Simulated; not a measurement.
# As2Ir (P2_1/c):H_i (antibonding, by As), thermodynamic levels from a 24-atom cell, part 2 of 2

Wanted: the transition levels of a hydrogen interstitial in As2Ir (P2_1/c), from a cell of 24 host atoms with 1 H put in.

Place-levels on PBEsol runs: charge-transition levels and formation energies with image-charge correction and potential alignment at the atomic sites; PAW set soft_1.

So far. Step 3 (Levels against the band edges, PBEsol, a 2×2×2 shifted …): Under PBEsol the gap is 0.76 eV, (+1/0) 0.78 (outside the gap), (0/−1) 0.73 eV; the steps are inverted, so the lowest state changes at (+1/−1) 0.76 eV.

## (5) Levels against the band edges, PBEsol, cutoff 250

The energy is taken again at a 2×2×2 shifted mesh, on the same structure.

Contents of qm1.s0/input.yaml:

```yaml
crystal:
  checkpoint: "../qm1.relax.run"
  host: checkpoint
total_charge: -1
basis:
  ecutwfc: 250
  xc_grid: 2
hamiltonian:
  xc: pbesol
  pseudopotentials: { kind: paw, paw: { folder: soft_1 }, xc_functional: pbe }
kpoints:
  mp_grid: { grid: [2, 2, 2], shift: [0.5, 0.5, 0.5] }
scf:
  occupations: { method: fermi_dirac, width: 0.01 }
  max_iter: 60
output:
  forces: true
  eigenvalues: true
  charged_corrections:
    epsilon: [[19.36, 0.0, -0.27], [0.0, 22.36, 0.0], [-0.27, 0.0, 19.19]]
    static_epsilon: [[26.76, 0.0, -0.14], [0.0, 29.56, 0.0], [-0.14, 0.0, 26.81]]
    defect_position: [0.32942, 0.240022, 0.380176]
checkpoint:
  write: "../qm1.s0.run"
  compress: false
  write_wavefunctions: false
  write_every: 100000
```

Run time: 6.3 s. Hardware: 8 threads of Arm Neoverse V2, shared host; peak memory 1.1 GiB.

Contents of levels.s0.yaml:

```yaml
host:
  run: host.s0.run
  levels_from: { run: edges.s0.run }
states: [qm1.s0.run, q0_M1.s0.run, qp1.s0.run, qm1_M2.s0.run]
geometry_from:
  qm1.s0.run: qm1.relax.run
  q0_M1.s0.run: q0_M1.relax.run
  qp1.s0.run: qp1.relax.run
  qm1_M2.s0.run: qm1_M2.relax.run
  host.s0.run: host.relax.run
```

The run is started by

```sh
> dft place-levels levels.s0.yaml -- --threads 8 --pin off --max-ram 15073MiB
```

Numbers of over 12 decimals in the logs are rounded to 6 here.

The program printed:

```text
(+1/0) 0.764 eV above the valence edge, in the conduction band; not on the lower envelope
[...]
(+1/-1) 0.734 eV above the valence edge, in the conduction band: charges between them are lowest nowhere
  edges by pbesol of host.levels_from (edges.s0.run), its mesh sampled to repeats of 30.29 Å (the valence edge +0.333 eV and the conduction edge -0.157 eV from those of the host's own run), gap 0.721 eV; the host is sampled to repeats of 17.16 Å
[... the lines on each state left out ...]
```

It took 0.2 s on 8 threads.

Under PBEsol the gap is 0.72 eV, (+1/0) 0.76 (outside the gap), (0/−1) 0.70 eV.

## (6) Placing the levels, PBEsol, cutoff 350

qm1.s1/input.yaml, as its differences from qm1.s0/input.yaml of step 5:

```diff
@@ -5,3 +5,3 @@
 basis:
-  ecutwfc: 250
+  ecutwfc: 350
   xc_grid: 2
@@ -23,3 +23,3 @@
 checkpoint:
-  write: "../qm1.s0.run"
+  write: "../qm1.s1.run"
   compress: false
```

Run time: 9.6 s. Hardware: 8 threads; peak memory 1.6 GiB; 72 s of CPU time.

Contents of levels.s1.yaml:

```yaml
host:
  run: host.s1.run
  levels_from: { run: edges.s1.run }
states: [qm1.s1.run, q0_M1.s1.run, qp1.s1.run, qm1_M2.s1.run]
geometry_from:
  qm1.s1.run: qm1.relax.run
  q0_M1.s1.run: q0_M1.relax.run
  qp1.s1.run: qp1.relax.run
  qm1_M2.s1.run: qm1_M2.relax.run
  host.s1.run: host.relax.run
```

The run is started by

```sh
> dft place-levels levels.s1.yaml -- --threads 8 --pin off --max-ram 15073MiB
```

The program printed:

```text
(+1/0) 0.781 eV above the valence edge, in the conduction band; not on the lower envelope
[...]
[... the lines on each state left out ...]
```

Run time: 0.2 s. Hardware: 8 threads.

Under PBEsol the gap is 0.76 eV, (+1/0) 0.78 (outside the gap), (0/−1) 0.73 eV; the steps are inverted, so the lowest state changes at (+1/−1) 0.75 eV; the stage before (PBEsol) gave a gap of 0.72 eV and levels within 0.02 eV of these.

## (7) Levels against the band edges, PBEsol, cutoff 460

qm1.s2/input.yaml, as its differences from qm1.s1/input.yaml of step 6:

```diff
@@ -5,3 +5,3 @@
 basis:
-  ecutwfc: 350
+  ecutwfc: 460
   xc_grid: 2
@@ -23,3 +23,3 @@
 checkpoint:
-  write: "../qm1.s1.run"
+  write: "../qm1.s2.run"
   compress: false
```

It took 14 s on 8 threads; peak memory 2.2 GiB; 1.8 min of CPU time.

Contents of levels.s2.yaml:

```yaml
host:
  run: host.s2.run
  levels_from: { run: edges.s2.run }
states: [qm1.s2.run, q0_M1.s2.run, qp1.s2.run, qm1_M2.s2.run]
geometry_from:
  qm1.s2.run: qm1.relax.run
  q0_M1.s2.run: q0_M1.relax.run
  qp1.s2.run: qp1.relax.run
  qm1_M2.s2.run: qm1_M2.relax.run
  host.s2.run: host.relax.run
```

The run is started by

```sh
> dft place-levels levels.s2.yaml -- --threads 8 --pin off --max-ram 15073MiB
```

The program printed:

```text
(+1/0) 0.782 eV above the valence edge, in the conduction band; not on the lower envelope
[...]
[... the lines on each state left out ...]
```

Run time: 0.2 s. Hardware: 8 threads.

Under PBEsol the gap is 0.76 eV, (+1/0) 0.78 (outside the gap), (0/−1) 0.73 eV; the steps are inverted, so the lowest state changes at (+1/−1) 0.76 eV; the stage before (PBEsol) gave a gap of 0.76 eV and levels within 0.00 eV of these.

## (8) place-levels, PBEsol, cutoff 520

qm1.s3/input.yaml, as its differences from qm1.s2/input.yaml of step 7:

```diff
@@ -5,3 +5,3 @@
 basis:
-  ecutwfc: 460
+  ecutwfc: 520
   xc_grid: 2
@@ -23,3 +23,3 @@
 checkpoint:
-  write: "../qm1.s2.run"
+  write: "../qm1.s3.run"
   compress: false
```

The job ended after 16 s (8 threads; peak memory 2.6 GiB; 2.1 min of CPU time).

Contents of levels.s3.yaml:

```yaml
host:
  run: host.s3.run
  levels_from: { run: edges.s3.run }
states: [qm1.s3.run, q0_M1.s3.run, qp1.s3.run, qm1_M2.s3.run]
geometry_from:
  qm1.s3.run: qm1.relax.run
  q0_M1.s3.run: q0_M1.relax.run
  qp1.s3.run: qp1.relax.run
  qm1_M2.s3.run: qm1_M2.relax.run
  host.s3.run: host.relax.run
```

The run is started by

```sh
> dft place-levels levels.s3.yaml -- --threads 8 --pin off --max-ram 15073MiB
```

The program printed:

```text
(+1/0) 0.782 eV above the valence edge, in the conduction band; not on the lower envelope
[...]
[... the lines on each state left out ...]
```

The job ended after 0.2 s (8 threads).

Under PBEsol the gap is 0.76 eV, (+1/0) 0.78 (outside the gap), (0/−1) 0.73 eV; the steps are inverted, so the lowest state changes at (+1/−1) 0.76 eV; the stage before (PBEsol) gave a gap of 0.76 eV and levels within 0.00 eV of these.

## (9) Placing the levels, PBEsol, cutoff 600

qm1.s4/input.yaml, as its differences from qm1.s3/input.yaml of step 8:

```diff
@@ -5,3 +5,3 @@
 basis:
-  ecutwfc: 520
+  ecutwfc: 600
   xc_grid: 2
@@ -23,3 +23,3 @@
 checkpoint:
-  write: "../qm1.s3.run"
+  write: "../qm1.s4.run"
   compress: false
```

The job ended after 21 s (8 threads; peak memory 3.1 GiB).

Contents of levels.s4.yaml:

```yaml
host:
  run: host.s4.run
  levels_from: { run: edges.s4.run }
states: [qm1.s4.run, q0_M1.s4.run, qp1.s4.run, qm1_M2.s4.run]
geometry_from:
  qm1.s4.run: qm1.relax.run
  q0_M1.s4.run: q0_M1.relax.run
  qp1.s4.run: qp1.relax.run
  qm1_M2.s4.run: qm1_M2.relax.run
  host.s4.run: host.relax.run
```

The run is started by

```sh
> dft place-levels levels.s4.yaml -- --threads 8 --pin off --max-ram 15073MiB
```

The program printed:

```text
(+1/0) 0.782 eV above the valence edge, in the conduction band; not on the lower envelope
[...]
[... the lines on each state left out ...]
```

Wall time 0.19 s (8 threads).

Under PBEsol the gap is 0.76 eV, (+1/0) 0.78 (outside the gap), (0/−1) 0.73 eV; the steps are inverted, so the lowest state changes at (+1/−1) 0.76 eV; the stage before (PBEsol) gave a gap of 0.76 eV and levels within 0.00 eV of these.

## (10) place-levels, PBEsol, cutoff 800

qm1.s5/input.yaml, as its differences from qm1.s4/input.yaml of step 9:

```diff
@@ -5,3 +5,3 @@
 basis:
-  ecutwfc: 600
+  ecutwfc: 800
   xc_grid: 2
@@ -23,3 +23,3 @@
 checkpoint:
-  write: "../qm1.s4.run"
+  write: "../qm1.s5.run"
   compress: false
```

Wall time 32 s (8 threads); peak memory 4.3 GiB; 3.9 min of CPU time.

Contents of levels.s5.yaml:

```yaml
host:
  run: host.s5.run
  levels_from: { run: edges.s5.run }
states: [qm1.s5.run, q0_M1.s5.run, qp1.s5.run, qm1_M2.s5.run]
geometry_from:
  qm1.s5.run: qm1.relax.run
  q0_M1.s5.run: q0_M1.relax.run
  qp1.s5.run: qp1.relax.run
  qm1_M2.s5.run: qm1_M2.relax.run
  host.s5.run: host.relax.run
```

The run is started by

```sh
> dft place-levels levels.s5.yaml -- --threads 8 --pin off --max-ram 15073MiB
```

The program printed:

```text
(+1/0) 0.782 eV above the valence edge, in the conduction band; not on the lower envelope
[...]
[... the lines on each state left out ...]
```

Wall time 0.19 s (8 threads).

Under PBEsol the gap is 0.76 eV, (+1/0) 0.78 (outside the gap), (0/−1) 0.73 eV; the steps are inverted, so the lowest state changes at (+1/−1) 0.76 eV; the stage before (PBEsol) gave a gap of 0.76 eV and levels within 0.00 eV of these.

## (11) Cost and result

Levels between neighbouring charges, in eV above each run's own valence top:

|  | gap (eV) | (+1/0) | (0/−1) | CPU time a state at this stage (restarts are quicker than cold starts) |
| --- | --- | --- | --- | --- |
| PBEsol, 2×2×2 shifted mesh | 0.76 | 0.78 | 0.73 | 2.9 min |
| cutoff 250 eV | 0.72 | 0.76 | 0.70 | 96 s |
| cutoff 350 eV | 0.76 | 0.78 | 0.73 | 2.4 min |
| cutoff 460 eV | 0.76 | 0.78 | 0.73 | 3.5 min |
| cutoff 520 eV | 0.76 | 0.78 | 0.73 | 4.1 min |
| cutoff 600 eV | 0.76 | 0.78 | 0.73 | 5.3 min |
| cutoff 800 eV | 0.76 | 0.78 | 0.73 | 8 min |

Cost of the single points in the series (mean over the states), on Arm Neoverse V2, shared host:

| setting | threads | wall time | peak memory (GiB) | SCF cycles | plane waves |
| --- | --- | --- | --- | --- | --- |
| cutoff 250 eV | 8 | 13 s | 1.9 | 10 | 3735 |
| cutoff 350 eV | 8 | 19 s | 2.8 | 10 | 6233 |
| cutoff 460 eV | 8 | 27 s | 4.0 | 10 | 9351 |
| cutoff 520 eV | 8 | 32 s | 4.7 | 10 | 11243 |
| cutoff 600 eV | 8 | 42 s | 5.5 | 10 | 13967 |
| cutoff 800 eV | 8 | 65 s | 7.9 | 10 | 21463 |

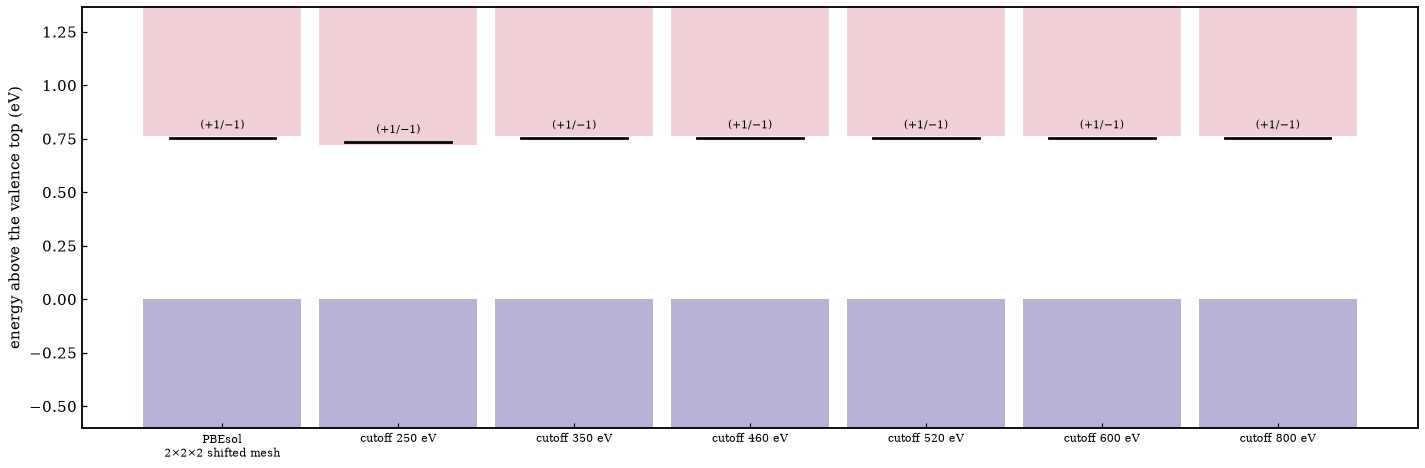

Levels between stable charges at each rung, each against its own band edges (shaded).

## (12) Outcome

| Property | Result |
| --- | --- |
| gap of the host | 0.76 eV (PBEsol) |
| level (plus 1/0) | 0.78 eV above the valence top, past the conduction bottom, not a change between lowest states |
| level (0/minus 1) | 0.73 eV above the valence top, not a change between lowest states |
| lowest of the charges placed, just above the valence top (0.02 eV) | +1 |
| lowest of the charges placed, just below the conduction bottom (0.02 eV) | +1 |
| lowest formation energy at mid-gap of the charges run, As-rich | 1.15 eV |
| lowest formation energy at mid-gap of the charges run, Ir-rich | 1.15 eV |

In words: Of the charges placed (−1, 0 and +1), +1 is the lowest from 0.02 eV above the valence top to 0.02 eV below the conduction bottom, a gap of 0.76 eV. (+1/0) and (0/−1) lie 0.02 and 0.03 eV from a band edge, less than the doubt on such levels. Charges above +1 were not placed, so these runs say nothing of levels that involve them. States placed: +1 at 0 μB; 0 at 1 μB; −1 at 0 μB and 2 μB. Other spin states or structures, where not listed, weren't placed. Against the last setting (cutoff 800 eV) the levels differ by up to 0.02 eV at cutoff 250 eV, 0.00 eV at cutoff 350 eV, 0.00 eV at cutoff 460 eV, 0.00 eV at cutoff 520 eV, 0.00 eV at cutoff 600 eV; coarse members of the series are not the defect's levels. At charge −1, 0 and +1 the atom put in ends up to 1.2 Å from its starting place, so the name tells the start alone and the levels can join different sites. H is taken at its element; compounds, which aren't counted here, bound the chemical potentials and would shift these formation energies. Going from one point at (¼, ¼, ¼) to a 2×2×2 shifted mesh moves the levels that carry no band-filling term by up to 0.16 eV and formation energies against the elements by up to 0.34 eV. Limits: the images are only 6.7 Å apart; PBEsol makes the gap too small and tends to spread out bound carriers; spin–orbit coupling, which can matter with heavy atoms, is left out; force components of up to 0.50 eV/Å remain in a run at the final settings.

[Logs are printed without paths, hosts, clocks, repeated set-up lines and the standing remarks that a program may print on its own settings, such as how far it seeks lower states.]

[Hosts, paths, dates, database ids (printed as entryN), source tags and the programs' standing remarks are cut or masked in the printed files.]

[Where a table of states has a column of steps, it counts the stored structures, which are thinned; the runs took as many ionic steps or more.]

[A defect's name tells the site on which it was built; relaxed atoms can leave that site.]

[For some hosts the program warned that the k-mesh of the response run may be too coarse for force constants and the static dielectric constant; such warnings are not shown here.]
